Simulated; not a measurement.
# Run report: Hf7TaO16 (charge +1), geometry relaxation (part 1 of 3)

The run: geometry relaxation of Hf7TaO16 (defect cell, 24 atoms in the cell, total charge +1). Method and program: DFT PBEsol, scalar-relativistic, plane waves, PAW, no spin polarisation.

The structure derives from a Materials Project entry. It belongs to a series of runs on one base structure; here: Ta_Hf, charge +1, atoms relaxed at the host's cell.

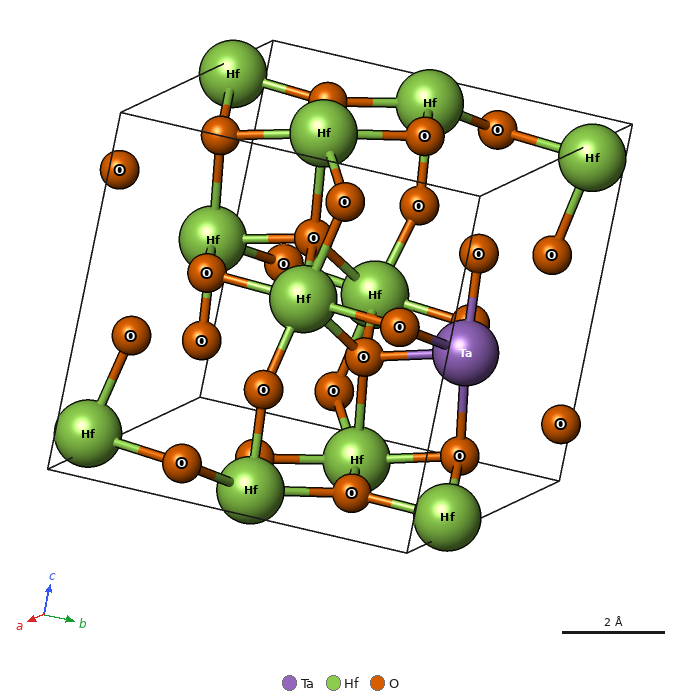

Figure 1. The structure as given in the input (ball-and-stick view of the cell of the calculation, seen slightly off an axis). An atom can appear more than once, as a periodic image.

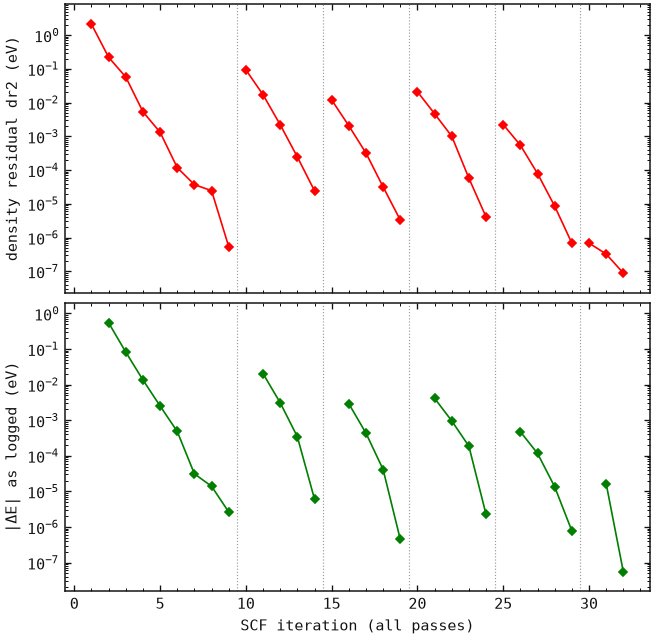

Figure 2. Convergence of the self-consistent field: density residual dr2 and size of the energy change against the SCF iteration. The dotted lines part the SCF passes of the relaxation: geometry steps, rejected trials and re-solves on a re-selected basis. The 6 passes take 3 to 9 iterations each, 32 in all.

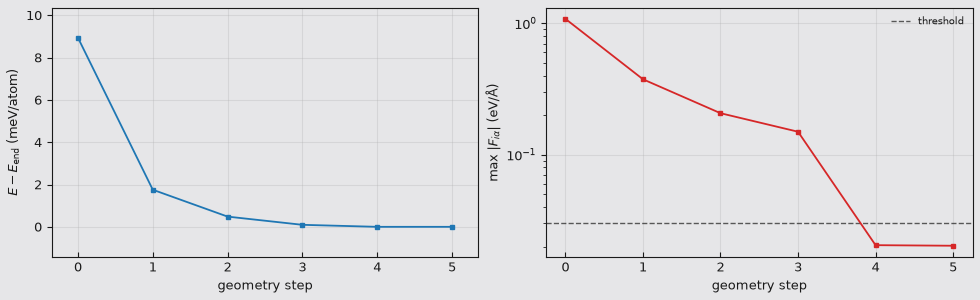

Figure 3. Progress of the relaxation, step by step (the first geometry is step 0 here and step 1 in the log).

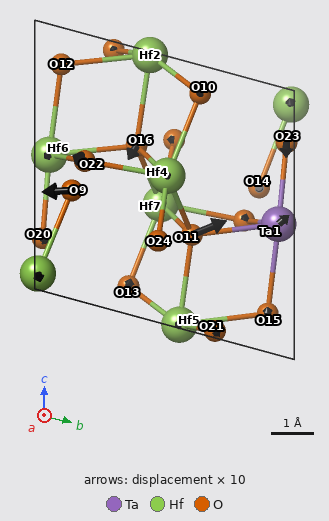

Figure 4. The starting structure with the displacements as black arrows, magnified 10 times (ball-and-stick view of the cell of the calculation, along the a axis). The atom that moves furthest is O11 (0.093 Å). Largest moves by element: O 0.093 Å, Ta 0.034 Å, Hf 0.025 Å. The cell doesn't change. Among the contacts that change: Hf7–O9 2.204 → 2.291 Å, Ta1–O23 2.003 → 1.940 Å, Ta1–O22 2.030 → 1.969 Å, Ta1–O11 2.132 → 2.071 Å. Among the angles that change: Ta1–O9–Hf3 104.0° → 107.9°, Hf4–O11–Hf5 134.4° → 130.9°, Ta1–O9–Hf7 138.3° → 135.7°. After 5 geometry steps the energy has fallen by 8.9 meV per atom. Largest force component: 1.1 eV/Å at the start, 0.02 eV/Å at the end. (Atoms are counted from 1 in the order of the input.)

These pictures come from the run below.

Input
```yaml
crystal:
  lattice:
    - [4.2172845437, 0.0, 5.1949679113]
    - [-5.0956762395, 5.1770571806, 0.0019234373]
    - [-5.0956762395, -5.1770571806, 0.0019234373]
  atoms:
    - { symbol: Ta, position: [0.7064441596, 0.9395841177, 0.4879664701] }
    - { symbol: Hf, position: [0.7077698505, 0.4434839597, 0.9866507422] }
    - { symbol: Hf, position: [0.790462478, 0.011350249, 0.0605111086] }
    - { symbol: Hf, position: [0.7925778671, 0.5108143503, 0.5553402059] }
    - { symbol: Hf, position: [0.2915070268, 0.5568162, 0.0131962605] }
    - { symbol: Hf, position: [0.2921352236, 0.0553569146, 0.5139755862] }
    - { symbol: Hf, position: [0.2090462337, 0.4853752734, 0.4437604113] }
    - { symbol: Hf, position: [0.2080076126, 0.9878220005, 0.9452611796] }
    - { symbol: O, position: [0.9788816309, 0.1423481269, 0.4038340448] }
    - { symbol: O, position: [0.9789595004, 0.637455268, 0.8948073337] }
    - { symbol: O, position: [0.5205756252, 0.6052535598, 0.3599032173] }
    - { symbol: O, position: [0.5178686046, 0.1016719978, 0.8623757285] }
    - { symbol: O, position: [0.0196710013, 0.3608675368, 0.1050745611] }
    - { symbol: O, position: [0.0166867404, 0.8644178059, 0.6045799688] }
    - { symbol: O, position: [0.4806930265, 0.8975234514, 0.1436186633] }
    - { symbol: O, position: [0.4800746378, 0.3910996475, 0.634468934] }
    - { symbol: O, position: [0.3519312038, 0.8066479446, 0.46606826] }
    - { symbol: O, position: [0.3429298517, 0.304060174, 0.9691050126] }
    - { symbol: O, position: [0.1597652122, 0.5368944152, 0.6957432339] }
    - { symbol: O, position: [0.1532214795, 0.0298054413, 0.1968889579] }
    - { symbol: O, position: [0.6533112651, 0.69419559, 0.0260932801] }
    - { symbol: O, position: [0.659138512, 0.1922226287, 0.5265490582] }
    - { symbol: O, position: [0.8409180229, 0.9702450441, 0.8003302806] }
    - { symbol: O, position: [0.847423234, 0.4746883028, 0.3038975006] }
  host:
    lattice:
      - [5.0956762395, 0.0, -0.0019234373]
      - [0.0, 5.1770571806, 0.0]
      - [-0.8783916959, 0.0, 5.1968913486]
    atoms:
      - { symbol: Hf, position: [0.2771467369, 0.4570458332, 0.7081795841] }
      - { symbol: Hf, position: [0.7228532631, 0.9570458332, 0.7918204159] }
      - { symbol: Hf, position: [0.7228532631, 0.5429541668, 0.2918204159] }
      - { symbol: Hf, position: [0.2771467369, 0.0429541668, 0.2081795841] }
      - { symbol: O, position: [0.4471346452, 0.7418166541, 0.9799930223] }
      - { symbol: O, position: [0.5528653548, 0.2418166541, 0.5200069777] }
      - { symbol: O, position: [0.5528653548, 0.2581833459, 0.0200069777] }
      - { symbol: O, position: [0.4471346452, 0.7581833459, 0.4799930223] }
      - { symbol: O, position: [0.0712348773, 0.3373418005, 0.3408778816] }
      - { symbol: O, position: [0.9287651227, 0.8373418005, 0.1591221184] }
      - { symbol: O, position: [0.9287651227, 0.6626581995, 0.6591221184] }
      - { symbol: O, position: [0.0712348773, 0.1626581995, 0.8408778816] }
total_charge: 1
basis:
  ecutwfc: 420
  xc_grid: 2
kpoints:
  mp_grid: { grid: [2, 2, 2], shift: [0.5, 0.5, 0.5] }
hamiltonian:
  xc: pbesol
scf:
  occupations: { method: gaussian, width: 0.02 }
output:
  forces: true
  stress: false
  eigenvalues: true
  charged_corrections:
    defect_position: [0.70817958, 0.94403934, 0.48699351]
    epsilon: [[20.6256, 0.0, 1.3529], [0.0, 18.8206, 0.0], [1.3529, 0.0, 15.2574]]
relax:
  adjacent_minimum: "off"
  f_tol: 0.03
  max_steps: 40
```

Run as:
```bash
dft run input.yaml --threads 8 --pin off --max-ram 16384MiB --backend cpu --events-out ev --progress --plain --runs-dir out
```

Log
```
Engine: dft, aarch64-unknown-linux-gnu
Pseudopotentials: kind: paw
Pseudopotential: Ta, paw, valence charge 13, recommended cutoff 420 eV (normal), Ta.paw
Pseudopotential: Hf, paw, valence charge 26, recommended cutoff 420 eV (normal), Hf.paw
Pseudopotential: O, paw, valence charge 6, recommended cutoff 420 eV (normal), O.paw
Functional definition: PBEsol
  exchange = pbesol_x
  correlation = pbesol_c
Crystal: 24 atoms, lattice volume = 274.177 Å³
Basis set: ecut = 420 eV, 5369 PW (Γ), exchange–correlation on 90×100×100 points (8 copies of the dense FFT grid, shifted against one another)
Bands: 174, of which v1, the nominal top of the filled ones, is band 145 counted from 1 (144 counted from 0)
Symmetry: 1 space group operations
Space group: P1 (ITA 1), of the structure as read, at distance tolerance 6.5e-5 Å
k-points: 4 of 8 (time reversal used)
Non-local potential: Ta, projectors of the file, l = 0: 3, l = 1: 2, l = 2: 2, l = 3: 1
Non-local potential: Hf, projectors of the file, l = 0: 3, l = 1: 2, l = 2: 2, l = 3: 3
Non-local potential: O, projectors of the file, l = 0: 2, l = 1: 2, l = 2: 1
PAW form: soft (Blöchl's): semilocal exchange-correlation on the pseudo side does not see the compensation charge
PAW frozen core: Ta, regenerated for the run's functional, and the local potential with it (the file was generated under x = pbe(κ = 0.804, μ = 0.2195149727645171), c = pbe(β = 0.06672455060314922))
PAW frozen core: Hf, regenerated for the run's functional, and the local potential with it (the file was generated under x = pbe(κ = 0.804, μ = 0.2195149727645171), c = pbe(β = 0.06672455060314922))
PAW frozen core: O, regenerated for the run's functional, and the local potential with it (the file was generated under x = pbe(κ = 0.804, μ = 0.2195149727645171), c = pbe(β = 0.06672455060314922))
PAW one-centre angular grid: Ta, 590 points (default); XC on 64 Gauss nodes
PAW one-centre angular grid: Hf, 590 points (default); XC on 64 Gauss nodes
PAW one-centre angular grid: O, 110 points (default); XC on 64 Gauss nodes
Initial density: superposition of atomic densities (neutral atoms scaled as one to the charged cell's electrons: chi_scale 0, normalization atom), corrected by the library's trained network
Initial wavefunctions: pseudopotential atomic-orbital guess
Functional: x = pbesol(κ = 0.804, μ = 0.12345679012345678), c = pbesol(β = 0.046)
SCF iter   1: F=—  HF=-128025.416860 eV  |F-HF|=—  |Δ(HF+E_count)|=         —  Δρ=2.50e-2  dr2=2.10e0  ethr=1.77e-3  ⟨swp⟩=6.0  Hψ=2569  notcnv=0  defer=69
preconditioner: auto → Resta (q_TF=auto, 2.754 Å⁻¹)  ε∞=5.2  [insulator: Δε(μ)=3.418 eV  Ē_g=18.088 eV  σ=0.020 eV  W_gap=1.00  n_scr=100 (ndim 8)  ℏωp=37.1 eV  f_vac=0.066  D(μ)=0.00/eV (n_scr^D=0)  ε∞_Penn≈5.2]
SCF iter   2: F=—  HF=-128024.871922 eV  |F-HF|=—  |Δ(HF+E_count)|=   5.45e-1  Δρ=7.57e-3  dr2=2.20e-1  ethr=7.24e-4  ⟨swp⟩=2.5  Hψ=1212  notcnv=0  defer=88
SCF iter   3: F=—  HF=-128024.790135 eV  |F-HF|=—  |Δ(HF+E_count)|=   8.18e-2  Δρ=3.66e-3  dr2=5.70e-2  ethr=7.59e-5  ⟨swp⟩=3.0  Hψ=1050  notcnv=0  defer=88
SCF iter   4: F=—  HF=-128024.776664 eV  |F-HF|=—  |Δ(HF+E_count)|=   1.35e-2  Δρ=1.37e-3  dr2=5.34e-3  ethr=1.97e-5  ⟨swp⟩=2.8  Hψ=1216  notcnv=0  defer=88
SCF iter   5: F=—  HF=-128024.779173 eV  |F-HF|=—  |Δ(HF+E_count)|=   2.51e-3  Δρ=6.26e-4  dr2=1.32e-3  ethr=1.84e-6  ⟨swp⟩=2.0  Hψ=1194  notcnv=0  defer=88
SCF iter   6: F=—  HF=-128024.778691 eV  |F-HF|=—  |Δ(HF+E_count)|=   4.82e-4  Δρ=1.85e-4  dr2=1.18e-4  ethr=4.54e-7  ⟨swp⟩=2.0  Hψ=1184  notcnv=0  defer=88
SCF iter   7: F=—  HF=-128024.778722 eV  |F-HF|=—  |Δ(HF+E_count)|=   3.11e-5  Δρ=1.16e-4  dr2=3.70e-5  ethr=4.05e-8  ⟨swp⟩=2.0  Hψ=1184  notcnv=0  defer=88
SCF iter   8: F=—  HF=-128024.778736 eV  |F-HF|=—  |Δ(HF+E_count)|=   1.39e-5  Δρ=9.73e-5  dr2=2.45e-5  ethr=7.76e-9  ⟨swp⟩=10.5  Hψ=3073  notcnv=0
SCF iter   9: F=-128024.778734 eV  HF=-128024.778733 eV  |F-HF|=8.48e-8  |Δ(HF+E_count)|=   2.63e-6  Δρ=1.39e-5  dr2=5.38e-7  ethr=7.76e-9  ⟨swp⟩=5.0  Hψ=2587  notcnv=0
SCF 1 converged in 9 iterations: F = -128024.778734 eV  dr2 = 5.38e-7
  greatest PAW one-centre occupation: 1.000 electrons in one spin orbital (limit 2), on the Ta atom at site 0 (counted from 0), in its partial waves of l = 0
relax step   1: F+E_penalty+E_count = -128024.77873354 eV  Δ(F+E_penalty+E_count) = +0.000e0 eV  max|allowed force component| = 1.081e0 eV/Å  Δτ_max = 0.0000 Å  (9 SCF iters, dr2 threshold 2.25e-5 eV, accepted)
Initial density: handed on by an earlier stage of this run
Initial wavefunctions: those handed on with the density
iter 1 solved again at ethr=3.23e-5 eV; its pass at ethr=3.10e-3 eV (dr2=9.37e-2 eV) is discarded
SCF iter   1: F=—  HF=-128024.975015 eV  |F-HF|=—  |Δ(HF+E_count)|=         —  Δρ=6.95e-3  dr2=9.36e-2  ethr=3.23e-5  ⟨swp⟩=2.0  Hψ=2121  notcnv=0  defer=91
preconditioner: auto → Resta (q_TF=auto, 2.754 Å⁻¹)  ε∞=5.3  [insulator: Δε(μ)=3.683 eV  Ē_g=17.926 eV  σ=0.020 eV  W_gap=1.00  n_scr=100 (ndim 8)  ℏωp=37.1 eV  f_vac=0.071  D(μ)=0.00/eV (n_scr^D=0)  ε∞_Penn≈5.3]
SCF iter   2: F=—  HF=-128024.954619 eV  |F-HF|=—  |Δ(HF+E_count)|=   2.04e-2  Δρ=3.22e-3  dr2=1.71e-2  ethr=3.23e-5  ⟨swp⟩=3.5  Hψ=1154  notcnv=0  defer=91
SCF iter   3: F=—  HF=-128024.951517 eV  |F-HF|=—  |Δ(HF+E_count)|=   3.10e-3  Δρ=1.06e-3  dr2=2.21e-3  ethr=5.90e-6  ⟨swp⟩=2.0  Hψ=1249  notcnv=0  defer=91
SCF iter   4: F=—  HF=-128024.951173 eV  |F-HF|=—  |Δ(HF+E_count)|=   3.44e-4  Δρ=3.54e-4  dr2=2.46e-4  ethr=7.60e-7  ⟨swp⟩=2.0  Hψ=1057  notcnv=0  defer=91
SCF iter   5: F=-128024.951142 eV  HF=-128024.951167 eV  |F-HF|=2.54e-5  |Δ(HF+E_count)|=   6.08e-6  Δρ=9.63e-5  dr2=2.43e-5  ethr=2.52e-8  ⟨swp⟩=10.0  Hψ=3462  notcnv=0
SCF 2 converged in 5 iterations: F = -128024.951142 eV  dr2 = 2.43e-5
relax step   2: F+E_penalty+E_count = -128024.95114153 eV  Δ(F+E_penalty+E_count) = -1.724e-1 eV  max|allowed force component| = 3.751e-1 eV/Å  Δτ_max = 0.0904 Å  (5 SCF iters, dr2 threshold 7.31e-5 eV, accepted)
SCF iter   1: F=—  HF=-128024.985024 eV  |F-HF|=—  |Δ(HF+E_count)|=         —  Δρ=2.83e-3  dr2=1.20e-2  ethr=3.45e-5  ⟨swp⟩=3.0  Hψ=1336  notcnv=0  defer=92
preconditioner: auto → Resta (q_TF=auto, 2.754 Å⁻¹)  ε∞=5.3  [insulator: Δε(μ)=3.701 eV  Ē_g=17.922 eV  σ=0.020 eV  W_gap=1.00  n_scr=100 (ndim 8)  ℏωp=37.1 eV  f_vac=0.071  D(μ)=0.00/eV (n_scr^D=0)  ε∞_Penn≈5.3]
SCF iter   2: F=—  HF=-128024.982114 eV  |F-HF|=—  |Δ(HF+E_count)|=   2.91e-3  Δρ=1.32e-3  dr2=2.06e-3  ethr=4.14e-6  ⟨swp⟩=2.8  Hψ=1262  notcnv=0  defer=92
SCF iter   3: F=—  HF=-128024.981681 eV  |F-HF|=—  |Δ(HF+E_count)|=   4.33e-4  Δρ=4.48e-4  dr2=3.20e-4  ethr=7.09e-7  ⟨swp⟩=2.0  Hψ=1164  notcnv=0  defer=92
SCF iter   4: F=—  HF=-128024.981640 eV  |F-HF|=—  |Δ(HF+E_count)|=   4.11e-5  Δρ=1.34e-4  dr2=3.17e-5  ethr=1.10e-7  ⟨swp⟩=2.0  Hψ=1054  notcnv=0  defer=92
SCF iter   5: F=-128024.981637 eV  HF=-128024.981639 eV  |F-HF|=1.82e-6  |Δ(HF+E_count)|=   4.49e-7  Δρ=3.33e-5  dr2=3.31e-6  ethr=3.03e-9  ⟨swp⟩=9.8  Hψ=3240  notcnv=0
SCF 3 converged in 5 iterations: F = -128024.981637 eV  dr2 = 3.31e-6
relax step   3: F+E_penalty+E_count = -128024.98163729 eV  Δ(F+E_penalty+E_count) = -3.050e-2 eV  max|allowed force component| = 2.070e-1 eV/Å  Δτ_max = 0.0237 Å  (5 SCF iters, dr2 threshold 8.79e-6 eV, accepted)
SCF iter   1: F=—  HF=-128024.996215 eV  |F-HF|=—  |Δ(HF+E_count)|=         —  Δρ=3.04e-3  dr2=2.11e-2  ethr=6.82e-5  ⟨swp⟩=3.0  Hψ=1340  notcnv=0  defer=90
preconditioner: auto → Resta (q_TF=auto, 2.754 Å⁻¹)  ε∞=5.3  [insulator: Δε(μ)=3.738 eV  Ē_g=17.928 eV  σ=0.020 eV  W_gap=1.00  n_scr=100 (ndim 8)  ℏωp=37.1 eV  f_vac=0.070  D(μ)=0.00/eV (n_scr^D=0)  ε∞_Penn≈5.3]
SCF iter   2: F=—  HF=-128024.992096 eV  |F-HF|=—  |Δ(HF+E_count)|=   4.12e-3  Δρ=1.57e-3  dr2=4.67e-3  ethr=7.27e-6  ⟨swp⟩=2.0  Hψ=830  notcnv=0  defer=90
SCF iter   3: F=—  HF=-128024.991138 eV  |F-HF|=—  |Δ(HF+E_count)|=   9.58e-4  Δρ=6.25e-4  dr2=1.01e-3  ethr=1.61e-6  ⟨swp⟩=2.0  Hψ=1168  notcnv=0  defer=90
SCF iter   4: F=—  HF=-128024.990952 eV  |F-HF|=—  |Δ(HF+E_count)|=   1.86e-4  Δρ=1.63e-4  dr2=5.73e-5  ethr=3.48e-7  ⟨swp⟩=2.0  Hψ=1054  notcnv=0  defer=90
SCF iter   5: F=-128024.990949 eV  HF=-128024.990950 eV  |F-HF|=7.79e-7  |Δ(HF+E_count)|=   2.25e-6  Δρ=4.13e-5  dr2=4.10e-6  ethr=1.78e-9  ⟨swp⟩=9.0  Hψ=3649  notcnv=0
SCF 4 converged in 5 iterations: F = -128024.990949 eV  dr2 = 4.10e-6
relax step   4: F+E_penalty+E_count = -128024.99094945 eV  Δ(F+E_penalty+E_count) = -9.312e-3 eV  max|allowed force component| = 1.496e-1 eV/Å  Δτ_max = 0.0265 Å  (5 SCF iters, dr2 threshold 5.16e-6 eV, accepted)
```

Run time: the PBEsol relaxation behind this (24 atoms in its input) took 45 s (wall time) on 8 threads of Arm Neoverse N1, with a peak memory of 1.2 GiB. The machine was shared, and the program was a development build.
